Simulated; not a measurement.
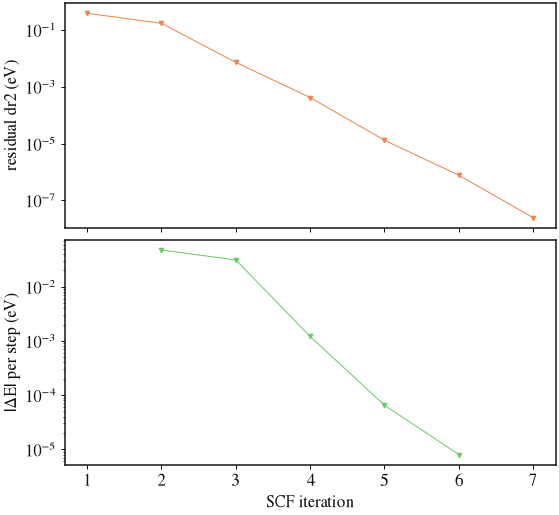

The plot shows the SCF iterations of a calculation: density residual dr2, step-to-step change of the Harris–Foulkes energy. Energy differences below 3 × 10⁻⁶ eV aren't drawn. The starting density is a sum of atomic densities corrected by a trained network.

Zr2Br (3 atoms in the cell), run with an electronic-structure code.

```
crystal:
  lattice:
    - [3.2551787037, 0.0, 0.0]
    - [0.0, 3.2551787037, 0.0]
    - [0.0, 0.0, 6.404988308]
  atoms:
    - { symbol: Zr, position: [0.5, 0.5, 0.2766495431] }
    - { symbol: Zr, position: [0.5, 0.5, 0.7233504569] }
    - { symbol: Br, position: [0.0, 0.0, 0.0] }
basis:
  ecutwfc: 420
kpoints:
  mp_grid: { grid: [14, 14, 8] }
hamiltonian:
  xc: pbe
scf:
  occupations: { method: methfessel_paxton, width: 5.0 }
  max_iter: 100
output:
  forces: true
  eigenvalues: true
  stress: true
```

Launched with:
```bash
dft run input.yaml --threads 1 --pin off --max-ram 2560MiB --backend cpu --events-out ev --progress --plain --runs-dir out
```

> How did this run end?

Converged, in 7 iterations. The residual falls at every step.

> Read the residual at the first and at the last step drawn.

It starts near 0.4 and ends near 2 × 10⁻⁸ eV.

> Is anything amiss with this input?

The input holds a fault (a smearing of electronvolts). The SCF closed all the same, which doesn't make the results meaningful for the real system.

The run behind this (3 atoms in its input) took 32 s on one thread of Arm Neoverse V1, with a peak memory of 0.61 GiB. The host was shared, so the time is rough. The program was a development build.
